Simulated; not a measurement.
## Geometry relaxation, with input and output: H₂O

The run: geometry relaxation of H₂O. Method and program: RKS PBE0-D4/def2-TZVP.

Figures and captions count atoms from 1; the log counts them from 0 in places.

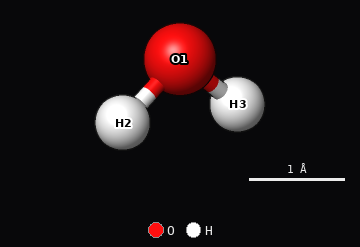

*The starting structure (ball-and-stick view, seen at an oblique angle; atoms are numbered from 1 in the order of the input).*

Bond lengths as drawn: H–O 0.96 Å.

**Input**
```yaml
crystal:
  periodic: [false, false, false]
  atoms:
    - {symbol: O, position_ang: [0.181369, -0.541508, -1.893381]}
    - {symbol: H, position_ang: [-0.535698, -0.077171, -2.331274]}
    - {symbol: H, position_ang: [0.979861, -0.081163, -2.161737]}
basis:
  gaussian: {orbitals: def2-TZVP}
hamiltonian: {xc: pbe0, dispersion: d4}
relax: {f_tol: 0.005, max_steps: 200}
```

Run on 4 threads of Intel Xeon @ 3.00GHz, 15 GiB of memory available, shared host.

Launched with:
```bash
dft run in.yaml --threads 4 --pin off --events-out ev --progress --plain --max-ram 9574MiB
```

**The program's output**
```
Functional definition: PBE0
  name "PBE0"
  cite "Adamo & Barone, J. Chem. Phys. 110, 6158 (1999) doi:10.1063/1.478522"
  cite "Perdew, Burke & Ernzerhof, Phys. Rev. Lett. 77, 3865 (1996) doi:10.1103/PhysRevLett.77.3865"
  parent pbe
  parameter a = 0.25
  parameter kappa = 0.804
  parameter beta = 0.06672455060314922
  exchange = (1 - a)*pbe_x(kappa = kappa, mu = beta*pi^2/3) + a*exact_x
  correlation = pbe_c(beta = beta)
239 factors; their error is unknown
mean field evaluation 1: about -2074.4205 eV, gradient 5.0e1 eV
mean field evaluation 2: about -2069.6244 eV, gradient 7.2e1 eV
mean field evaluation 4: about -2078.3294 eV, gradient 1.6e-1 eV
mean field evaluation 8: about -2078.3330 eV, gradient 2.6e-1 eV
mean field -2078.33305555 eV, -76.3773310468 hartree, gradient 1.2e-5 eV, S^2 0.000000; 0 other end points of the search recorded, 0 dependent functions left out
the calculation of the forces begins
reference -2078.33306956 eV, -76.3773315616 hartree; 5, 5 occupied and 38, 38 virtual orbitals, 239 factors
relax step   1: F+E_penalty+E_count = -2078.33731181 eV  Δ(F+E_penalty+E_count) = +0.000e0 eV  max|allowed force component| = 2.560e-2 eV/Å  Δτ_max = 0.0000 Å  (23 SCF iters, accepted)
these checks for a lower state are left out or cut short: starts, cluster_reference, orbital_swaps, neighbouring_geometries, increment
239 factors; their error is unknown
mean field evaluation 16: about -2078.3294 eV, gradient 2.6e-1 eV
mean field -2078.33307413 eV, -76.3773317297 hartree, gradient 1.2e-5 eV, S^2 0.000000; 0 other end points of the search recorded, 0 dependent functions left out
the calculation of the forces begins
reference -2078.33308814 eV, -76.3773322443 hartree; 5, 5 occupied and 38, 38 virtual orbitals, 239 factors
relax step   2: F+E_penalty+E_count = -2078.33732969 eV  Δ(F+E_penalty+E_count) = -1.788e-5 eV  max|allowed force component| = 6.267e-3 eV/Å  Δτ_max = 0.0006 Å  (27 SCF iters, accepted)
these checks for a lower state are left out or cut short: starts, cluster_reference, orbital_swaps, neighbouring_geometries, increment
239 factors; their error is unknown
mean field -2078.33307681 eV, -76.3773318278 hartree, gradient 1.2e-5 eV, S^2 0.000000; 0 other end points of the search recorded, 0 dependent functions left out
the calculation of the forces begins
reference -2078.33309081 eV, -76.3773323424 hartree; 5, 5 occupied and 38, 38 virtual orbitals, 239 factors
relax step   3: F+E_penalty+E_count = -2078.33733241 eV  Δ(F+E_penalty+E_count) = -2.720e-6 eV  max|allowed force component| = 3.028e-3 eV/Å  Δτ_max = 0.0003 Å  (27 SCF iters, accepted)
239 factors; their error is unknown
mean field evaluation 32: about -2078.3294 eV, gradient 2.5e-1 eV
```

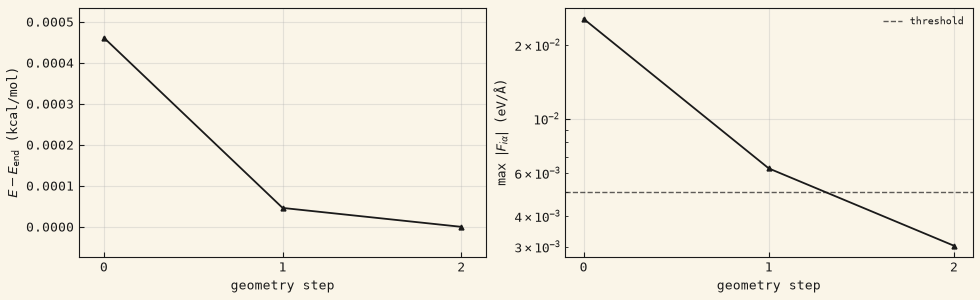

*Progress of the relaxation, step by step (the first geometry is step 0 here and step 1 in the log).*

The atoms keep their places after the best rigid fit (all moves are under 0.005 Å). Over 2 geometry steps the energy falls by next to nothing (0.0 kcal/mol). Largest force component: 0.026 eV/Å at the start, 0.003 eV/Å at the end.

```
mean field -2078.33307681 eV, -76.3773318278 hartree, gradient 1.2e-5 eV, S^2 0.000000; 1 other end points of the search recorded, 0 dependent functions left out
the calculation of the forces begins
reference -2078.33309081 eV, -76.3773323424 hartree; 5, 5 occupied and 38, 38 virtual orbitals, 239 factors
Total energy: -2078.33734641 eV, -76.3774887330 hartree
Atom 0 at     0.181343    -0.541756    -1.893192 Å, force    -0.000245    -0.003028     0.002315 eV/Å
Atom 1 at    -0.534795    -0.077051    -2.331268 Å, force    -0.000495     0.001522    -0.001232 eV/Å
Atom 2 at     0.978984    -0.081035    -2.161932 Å, force     0.000741     0.001506    -0.001083 eV/Å
Dipole moment:     0.030055     0.341262    -0.260647 e Å
```

**Trajectory as extended XYZ (Å, eV, eV/Å), 3 frames, from step=1 to step=3**
```
3
Properties=species:S:1:pos:R:3:forces:R:3 step=1 energy=-2078.33731
O     0.1814   -0.5415   -1.8934    0.0003   0.0091  -0.0070
H    -0.5357   -0.0772   -2.3313    0.0253  -0.0047   0.0065
H     0.9799   -0.0812   -2.1617   -0.0256  -0.0043   0.0005
3
Properties=species:S:1:pos:R:3:forces:R:3 step=2 energy=-2078.33733
O     0.1814   -0.5416   -1.8933   -0.0004  -0.0028   0.0022
H    -0.5351   -0.0771   -2.3312    0.0063   0.0014  -0.0004
H     0.9793   -0.0811   -2.1618   -0.0059   0.0015  -0.0018
3
Properties=species:S:1:pos:R:3:forces:R:3 step=3 energy=-2078.33733
O     0.1813   -0.5418   -1.8932   -0.0002  -0.0030   0.0023
H    -0.5348   -0.0771   -2.3313   -0.0005   0.0015  -0.0012
H     0.9790   -0.0810   -2.1619    0.0007   0.0015  -0.0011
```

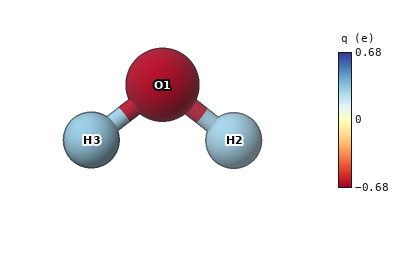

*Mulliken charges, as the colour of each atom (ball-and-stick view, seen at a tilt; atoms are numbered from 1 in the order of the input; Mulliken charges depend strongly on the basis).*

By element: O −0.65 and H +0.32 e.

**Results in brief**

```json
{"quantity": "outcome", "value": "converged"}
{"quantity": "total energy", "value": "−2078.3373 eV"}
{"quantity": "mean-field energy", "value": "−2078.3331 eV"}
{"quantity": "dispersion energy", "value": "−0.0043 eV"}
{"quantity": "SCF solution under orbital rotations", "value": "stable"}
{"quantity": "largest force (length of the vector) at the end", "value": "0.004 eV/Å"}
{"quantity": "dipole moment", "value": "2.07 D"}
{"quantity": "wall time", "value": "0.55 s (CPU time 1.5 s)"}
{"quantity": "peak memory", "value": "0.41 GiB"}
```
